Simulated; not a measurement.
# Spin–orbit coupling in the absorption of BaTiO₃

BaTiO₃ (space group P4mm, No. 99), with a = 4.000 Å and c = 4.018 Å. Both runs use PBE on 6 × 6 × 6 k-points, for independent particles; one adds spin–orbit coupling. The plot shows ε₂ for a field across the optic axis.

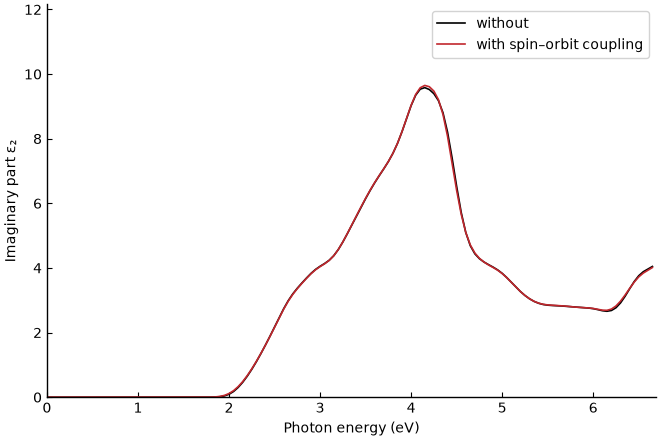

```
                     run  smallest vertical gap (eV)  ε∞, field across the optic axis  one peak of ε₂ (eV)
                 without                        2.09                             6.69                  4.1
with spin–orbit coupling                        2.04                             6.69                  4.2
```

The coupling changes the smallest vertical gap by −0.05 eV. In the range drawn the two curves lie at most 2 % of the tallest peak apart. Small bumps can be left over from the k-mesh. Excitons are missing, so measured absorption is stronger near its onset. Local fields are left out. The smallest gap of all, 1.84 eV on the mesh, is indirect; the weak absorption that sets in there needs phonons and is missing here. PBE as a rule gives too small a gap.

Values given without a source come from calculations.

What the underlying runs cost (SCF and optical response, BaTiO3, 5 atoms, k-mesh 6×6×6, cutoff 420 eV, dense mesh 6×6×6), all on 4 threads of Intel Xeon Platinum 8559C (Emerald Rapids), shared host:

| level | wall time |
| --- | --- |
| PBE | 19 s |
| PBE, spin-orbit | 2.8 min |
